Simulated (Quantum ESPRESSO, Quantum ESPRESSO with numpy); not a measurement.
# What limits the mobility in BP

Wanted: Fröhlich constants, polaron energies and a first estimate of mobilities in BP.

Calculated with Quantum ESPRESSO 7.5; DFT LDA, scalar-relativistic, plane waves, GBRV ultrasoft pseudopotentials.

**1. Set-up**

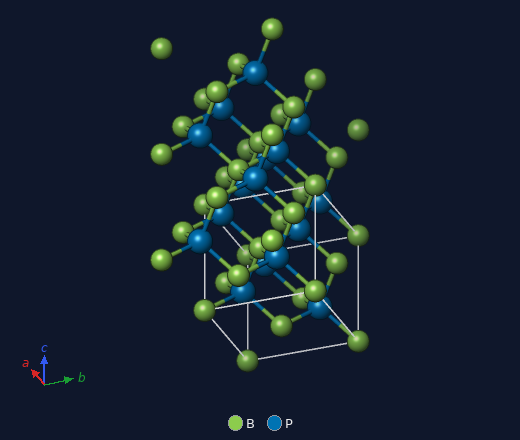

The cell as given, from a free direction (boron green, phosphorus blue). 2×1×2 cells are drawn. This picture shows the conventional cell, with its axes. Bonds to atoms that aren't drawn are left out. Some periodic images of atoms are drawn too.

**2. Ground state**

The self-consistent density of the unstrained cell, on which its band runs build.

Input file scf.in:

```
 &control
    calculation='scf',
    prefix='x',
    outdir='./tmp',
    pseudo_dir='./pseudo',
    tprnfor=.true.,
    tstress=.true.,
 /
 &system
    ibrav=0,
    nat=2,
    ntyp=2,
    ecutwfc=40.0,
    ecutrho=240.0,
    occupations='fixed',
    nbnd=6,
 /
 &electrons
    conv_thr=1.0d-12,
    mixing_beta=0.7,
    electron_maxstep=100,
 /
ATOMIC_SPECIES
 B      10.8100  B.upf
 P      30.9738  P.upf
CELL_PARAMETERS angstrom
     0.000000000    2.269000000    2.269000000
     2.269000000    0.000000000    2.269000000
     2.269000000    2.269000000    0.000000000
ATOMIC_POSITIONS crystal
 B      0.000000000   0.000000000   0.000000000
 P      0.250000000   0.250000000   0.250000000
K_POINTS automatic
 10 10 10 0 0 0
```

Run with:

```sh
OMP_NUM_THREADS=1 mpirun -n 4 pw.x -nk 4 -in scf.in > scf.out
```

What it wrote:

```text
Program PWSCF v.7.5

     This program is part of the open-source Quantum ESPRESSO suite
     for quantum simulation of materials; please cite
         "P. Giannozzi et al., J. Phys.:Condens. Matter 21 395502 (2009);
         "P. Giannozzi et al., J. Phys.:Condens. Matter 29 465901 (2017);
         "P. Giannozzi et al., J. Chem. Phys. 152 154105 (2020);
     in publications or presentations arising from this work. More details at

     Message from routine setup:
[...]
Total force =     0.000000     Total SCF correction =     0.000000

     Computing stress (Cartesian axis) and pressure

          total   stress  (Ry/bohr**3)                   (kbar)     P=      -49.32
[...]
-0.00000000  -0.00033527   0.00000000           -0.00      -49.32        0.00
  -0.00000000   0.00000000  -0.00033527           -0.00        0.00      -49.32

     Writing all to output data dir ./tmp/x.save/ :
     XML data file, charge density, pseudopotentials, collected wavefunctions

   JOB DONE.
[key lines of the parts left out:]
!    total energy              =     -22.00961529 Ry
convergence has been achieved in  15 iterations
```

Wall time 2.4 s (4 MPI ranks of Intel Xeon Platinum 8375C at 2.90GHz (Ice Lake), shared host); peak memory 0.08 GiB; 8.8 s of CPU time.

This step gave:

| Quantity | Value |
| --- | --- |
| free energy | -299.4561 eV |
| energy per atom | -149.7280 eV |
| volume per atom | 11.68 Å³ |
| pressure | -4.932 GPa |
| gap on the ground-state mesh | 1.185 eV |

At this level the gap is 1.19 eV on the k-mesh of the self-consistent run, which can miss the band edges.

**3. Curvature at the band edges**

Central differences along 13 directions give the curvature at each extremum. Two step lengths are used, which the caption names.

Input file bands.in:

```
 &control
  verbosity = 'high'
    calculation='bands',
    prefix='x',
    outdir='./tmp',
    pseudo_dir='./pseudo',
 /
 &system
  nbnd = 12
    ibrav=0,
    nat=2,
    ntyp=2,
    ecutwfc=40.0,
    ecutrho=240.0,
    occupations='fixed',
 /
 &electrons
  diago_full_acc = .true.
  diago_thr_init = 1.0d-9
    conv_thr=1.0d-12,
    mixing_beta=0.7,
    electron_maxstep=100,
 /
ATOMIC_SPECIES
 B      10.8100  B.upf
 P      30.9738  P.upf
CELL_PARAMETERS angstrom
     0.000000000    2.269000000    2.269000000
     2.269000000    0.000000000    2.269000000
     2.269000000    2.269000000    0.000000000
ATOMIC_POSITIONS crystal
 B      0.000000000   0.000000000   0.000000000
 P      0.250000000   0.250000000   0.250000000
K_POINTS crystal
 106
   0.000000000  0.412558496  0.412558496 1
   0.000000000  0.427003399  0.427003399 1
   0.014444903  0.412558496  0.427003399 1
   0.014444903  0.427003399  0.412558496 1
   0.010214089  0.422772585  0.432986673 1
  -0.010214089  0.422772585  0.412558496 1
   0.010214089  0.432986673  0.422772585 1
  -0.010214089  0.412558496  0.422772585 1
      [... 98 more points cut here ...]
```

Run with:

```sh
OMP_NUM_THREADS=1 mpirun -n 4 pw.x -nk 4 -in bands.in > bands.out
```

What it wrote:

```text
[banner, memory and clock lines left out]
Program PWSCF v.7.5

     Atomic positions and unit cell read from directory:
     ./tmp/x.save/

     Message from routine setup:
     using ibrav=0 with symmetry is DISCOURAGED, use correct ibrav instead

     G-vector sticks info

     bravais-lattice index     =            0
     lattice parameter (alat)  =       6.0638  a.u.
     unit-cell volume          =     157.6631 (a.u.)^3
     number of atoms/cell      =            2
     number of atomic types    =            2
     number of electrons       =         8.00
[...]
23.6804  25.0003  27.1270  27.4485

          k = 0.5834 0.0204-0.0000 (   675 PWs)   bands (ev):

    -2.5531   1.7263   5.0613   5.0691  10.2221  11.1690  20.0538  20.0958
    23.5368  24.8166  26.9234  27.7184

          k = 0.5834-0.0000 0.0204 (   675 PWs)   bands (ev):

    -2.5531   1.7263   5.0613   5.0691  10.2221  11.1690  20.0538  20.0958
    23.5368  24.8166  26.9234  27.7184

     [... levels at further points cut ...]
          k = 0.0088-0.0088-0.0088 (   645 PWs)   bands (ev):

    -6.3838   8.9877   9.0082   9.0082  12.3946  12.3946  12.3991  16.3798
    20.2857  21.0445  21.0445  24.5334

     XML data file, pseudopotentials, collected wavefunctions
```

Run time: 4.4 s. Hardware: 4 MPI ranks; peak memory 0.09 GiB; 17 s of CPU time.

This step gave:

| Item | Value |
| --- | --- |
| gap | 1.181 eV |
| least direct gap at the extrema | 3.374 eV |

Principal masses from central differences at 0.008 and 0.03 1/Å; none where several bands meet, where no mass tensor could be fitted or where the gap at the point is too small for a parabola; 0.04 and 0.08 1/Å away from Γ, extrapolated to zero step, since the plane-wave count jumps with k. Band extrema:

```
      band     point  k1      k2      k3  valleys in the zone  degeneracy  E - E_VBM (eV)  direct gap there (eV)  m1 (m_e)  m2 (m_e)  m3 (m_e)  DOS mass of one valley (m_e)  conductivity mass (m_e)  non-parabolicity (1/eV)
conduction  Γ-X 0.83   0  0.4126  0.4126                    6           1           1.181                  5.116     0.224     0.224      1.22                         0.395                    0.308                        -
   valence         Γ   0       0       0                    1           3               0                  3.374         -         -         -                             -                        -                        -
```

The refined gap is 1.181 eV, 4 meV under the value on the ground-state mesh, which misses an extremum. The valence top is threefold here, which spin–orbit coupling would split.

**4. Deformation potentials**

Levels of different cells share no zero. Differences between bands need none; single edges are taken against the potential at the nuclei.

This step: DFT LDA, scalar-relativistic, plane waves, GBRV ultrasoft pseudopotentials (Quantum ESPRESSO with numpy post-processing).

Numbers from this step:

* bulk modulus: 156.6 GPa
* conduction volume potential: 3.45 eV, from the electrostatic potential at the nuclei
* valence volume potential: 2.231 eV, from the electrostatic potential at the nuclei
* C11: 333.6 GPa
* C12: 67.7 GPa
* C44: 183 GPa
* shear deformation potential b: -3.247 eV (Bir-Pikus, valence band at Γ)
* shear deformation potential d: -4.677 eV (Bir-Pikus, valence band at Γ)
* Ξu of the Δ valleys: 12.85 eV, Herring-Vogt Xi_u of that conduction valley
* effective acoustic potentials: 8.78, 7.36 eV, electrons and holes, as the scattering model takes them: the volume part, with a shear part where a uniaxial potential or b and d were obtained; below cubic symmetry the r.m.s. over the strain directions that were run, each counted once
* volume deformation potential of the gap: 1.218 eV, dE_gap/dlnV
* pressure coefficient of the gap: -7.8 meV/GPa

Central differences at +-0.01; hydro per unit volume strain; trig: xy = yz = xz; mean over a degenerate set; potential at the nuclei: smooth potential under a Gaussian of 0.2 Å, mean over atoms; neither reference gives absolute potentials. Deformation, by row:

```
strain        band     point  kx (Å⁻¹)  ky (Å⁻¹)  kz (Å⁻¹)  dE/d(strain), from the electrostatic potential at the nuclei (eV)  the same from the deepest semicore band (eV)  lowest branch less the mean (eV)  highest branch less the mean (eV)
 hydro  conduction  Γ-X 0.83     1.142         0         0                                                               3.45                                             -                                 -                                  -
 hydro     valence         Γ         0         0         0                                                              2.231                                             -                                 0                                  0
    zz  conduction  Γ-X 0.83     1.142         0         0                                                             -0.834                                             -                                 -                                  -
    zz  conduction  Γ-X 0.83         0         0     1.142                                                              12.02                                             -                                 -                                  -
    zz     valence         Γ         0         0         0                                                              2.231                                             -                            -6.494                              3.247
  trig  conduction  Γ-X 0.83     1.142         0         0                                                              0.214                                             -                                 -                                  -
  trig     valence         Γ         0         0         0                                                                  0                                             -                             -16.2                                8.1
```

One per cent more volume, by uniform scaling, moves the gap of 1.18 eV by +12 meV.

**5. Linear response at Γ**

Polar scattering is set by the two dielectric constants and the longitudinal optical modes, which linear response at the zone centre gives.

This step: DFT LDA, scalar-relativistic, plane waves, GBRV ultrasoft pseudopotentials (Quantum ESPRESSO 7.5).

Input file ph.in:

```
phonons
 &inputph
    prefix='x',
    outdir='./tmp',
    fildyn='g.dyn',
    tr2_ph=1.0d-16,
    epsil=.true.,
 /
0.000000000 0.000000000 0.000000000
```

scf.in is that of step 2.

Run with:

```sh
OMP_NUM_THREADS=1 mpirun -n 4 ph.x -nk 4 -in ph.in > ph.out
```

What it wrote:

```text
[banner, memory and clock lines left out]
Program PHONON v.7.5

     ./tmp/x.save/

     IMPORTANT: XC functional enforced from input :
     Exchange-correlation= PZ
                           (   1   1   0   0   0   0   0)
     Any further DFT definition will be discarded
     Please, verify this is what you really want

     G-vector sticks info

     Reading collected, re-writing distributed wavefunctions in ./tmp/

     Number and degeneracy of irreps per q-point
       N         xq(1)         xq(2)         xq(3)   N irreps
[...]
freq (    1) =      -0.270866 [THz] =      -9.035102 [cm-1]
     freq (    2) =      -0.270866 [THz] =      -9.035102 [cm-1]
     freq (    3) =      -0.270866 [THz] =      -9.035102 [cm-1]
     freq (    4) =      23.866172 [THz] =     796.089817 [cm-1]
     freq (    5) =      23.866172 [THz] =     796.089817 [cm-1]
     freq (    6) =      23.866172 [THz] =     796.089817 [cm-1]
 **************************************************************************

     Mode symmetry, T_d (-43m)  point group:

     freq (   1-   3) =         -9.0  [cm-1]   --> T_2  G_15 P_4   I+R
     freq (   4-   6) =        796.1  [cm-1]   --> T_2  G_15 P_4   I+R
```

Run time: 11 s. Hardware: 4 MPI ranks; peak memory 0.23 GiB.

This step gave:

```yaml
gamma_frequencies: -9.04, -9.04, -9.04, 796.1, 796.1, 796.1 cm⁻¹ (negative: imaginary), no sum rule, no LO-TO term
gamma_symmetry: T_2 G_15 P_4 I+R, T_2 G_15 P_4 I+R, T_2 G_15 P_4 I+R, T_2 G_15 P_4 I+R, T_2 G_15 P_4 I+R, T_2 G_15 P_4 I+R
```

ε∞:

```
9.29 0.00 0.00
0.00 9.29 0.00
0.00 0.00 9.29
```

Born charge (rows field, columns displacement), before the sum rule (e), principal values of the symmetric part by kind of site:

```
atom  atoms with these values      low   middle     high     mean
  B1                        1  -0.5381  -0.5381  -0.5381  -0.5381
  P2                        1   0.5228   0.5228   0.5228   0.5228
```

In full for B1:

```
-0.5381  0.0000  0.0000
 0.0000 -0.5381  0.0000
 0.0000  0.0000 -0.5381
```

Normalised displacements of the dynamical-matrix file; no sum rule. Modes at Γ, with each element's share of the kinetic energy (negative means imaginary):

```
mode  frequency (cm⁻¹)          symmetry  B %  P %
   1              -9.0  T_2 G_15 P_4 I+R   26   74
   2              -9.0  T_2 G_15 P_4 I+R   26   74
   3              -9.0  T_2 G_15 P_4 I+R   26   74
   4             796.1  T_2 G_15 P_4 I+R   74   26
   5             796.1  T_2 G_15 P_4 I+R   74   26
   6             796.1  T_2 G_15 P_4 I+R   74   26
```

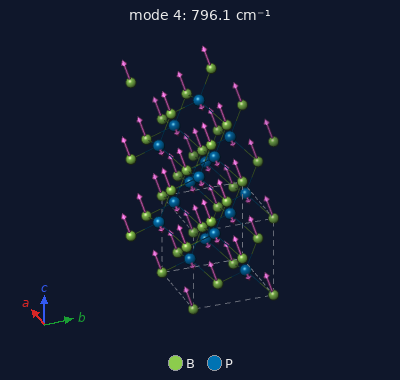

Displacement patterns of mode 4 at Γ; arrows are exaggerated. Bonds to atoms that aren't drawn are left out. 2×1×2 conventional cells are drawn. Some periodic images of atoms are drawn too.

**6. Modes, infrared intensities and the static constant**

The dynamical matrix is diagonalised with the sum rule, and the modes' dipoles give the ionic part of the static constant.

Input file dynmat.in:

```
 &input
    fildyn='g.dyn',
    asr='simple',
    fileig='dynmat.eig',
    lperm=.true.,
 /
```

Run with:

```sh
dynmat.x -in dynmat.in > dynmat.out
```

What it wrote:

```text
[banner, memory and clock lines left out]
Program DYNMAT v.7.5

     Reading Dynamical Matrix from file g.dyn
     ...Force constants read
     ...epsilon and Z* read
     A direction for q was not specified:TO-LO splitting will be absent

     Polarizability (A^3 units)
     multiply by 0.265668 for Clausius-Mossotti correction
        15.416957    0.000000    0.000000
         0.000000   15.416957    0.000000
         0.000000    0.000000   15.416957

     IR activities are in (D/A)^2/amu units

# mode   [cm-1]    [THz]      IR
    1     -0.00   -0.0000    0.0000
    2     -0.00   -0.0000    0.0000
    3      0.00    0.0000    0.0000
    4    796.20   23.8694    0.8102
    5    796.20   23.8694    0.8102
    6    796.20   23.8694    0.8102

Electronic dielectric permittivity tensor (relative, adimensional)
[...]
... with zone-center polar mode contributions
[...]
-0.000000    9.408967    0.000000
        -0.000000    0.000000    9.408967
```

Run time: 0.56 s. Hardware: 1 thread; peak memory 0.23 GiB.

This step gave:

- frequencies: 0, 0, 0, 796.2, 796.2, 796.2 cm⁻¹

Unit eigenvectors of the mass-weighted matrix after the sum rule; no LO-TO term. The modes at Γ (shares of kinetic energy by element, %):

```
mode  frequency (cm⁻¹)          symmetry  B %  P %
   1               0.0  T_2 G_15 P_4 I+R   26   74
   2               0.0  T_2 G_15 P_4 I+R   26   74
   3               0.0  T_2 G_15 P_4 I+R   26   74
   4             796.2  T_2 G_15 P_4 I+R   74   26
   5             796.2  T_2 G_15 P_4 I+R   74   26
   6             796.2  T_2 G_15 P_4 I+R   74   26
```

Each mode apart, no LO-TO term. Lines of the infrared spectrum (strongest = 100):

```
position (cm⁻¹)  lines merged             label  IR intensity, relative
            796             3  T_2 G_15 P_4 I+R                     100
```

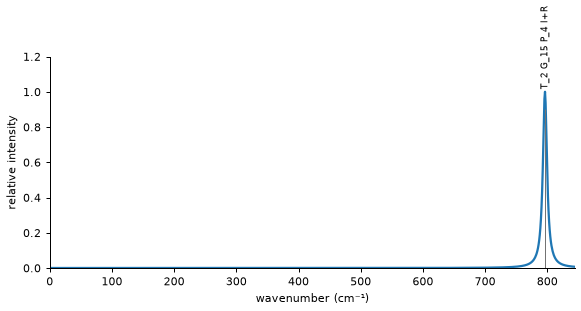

The infrared spectrum, broadened with Lorentzians of width 8 cm⁻¹; bars mark the lines.

ε₀ (ions relaxed, fixed cell):

```
9.41 0.00 0.00
0.00 9.41 0.00
0.00 0.00 9.41
```

**7. Zone-centre modes with the field of longitudinal waves**

Input file dynmat.in:

```
 &input
    fildyn='g.dyn',
    asr='simple',
    fileig='dynmat.eig',
    q(1)=1.0,
    q(2)=0.0,
    q(3)=0.0,
 /
```

Run with:

```sh
dynmat.x -in dynmat.in > dynmat.out
```

What it wrote:

```text
[banner, memory and clock lines left out]
Program DYNMAT v.7.5

     Reading Dynamical Matrix from file g.dyn
     ...Force constants read
     ...epsilon and Z* read

     Polarizability (A^3 units)
     multiply by 0.265668 for Clausius-Mossotti correction
        15.416957    0.000000    0.000000
         0.000000   15.416957    0.000000
         0.000000    0.000000   15.416957

     IR activities are in (D/A)^2/amu units

# mode   [cm-1]    [THz]      IR
    1     -0.00   -0.0000    0.0000
    2      0.00    0.0000    0.0000
    3      0.00    0.0000    0.0000
    4    796.20   23.8694    0.8102
    5    796.20   23.8694    0.8102
    6    801.18   24.0188    0.8102
```

Elapsed: 0.56 s, on 1 thread; peak memory 0.23 GiB.

This step gave:

| Item | Value |
| --- | --- |
| frequencies | 0, 0, 0, 796.2, 796.2, 801.2 cm⁻¹ |

(Part 1 of 2 ends here.)

[Launcher and loader lines and one remark on files are left out of these logs.]

[Logs are printed without paths, hosts, clocks, repeated set-up lines and the standing remarks that a program may print on its own settings, such as how far it seeks lower states.]

[Hosts, paths, dates, database ids (printed as entryN), source tags and the programs' standing remarks are cut or masked in the printed files.]
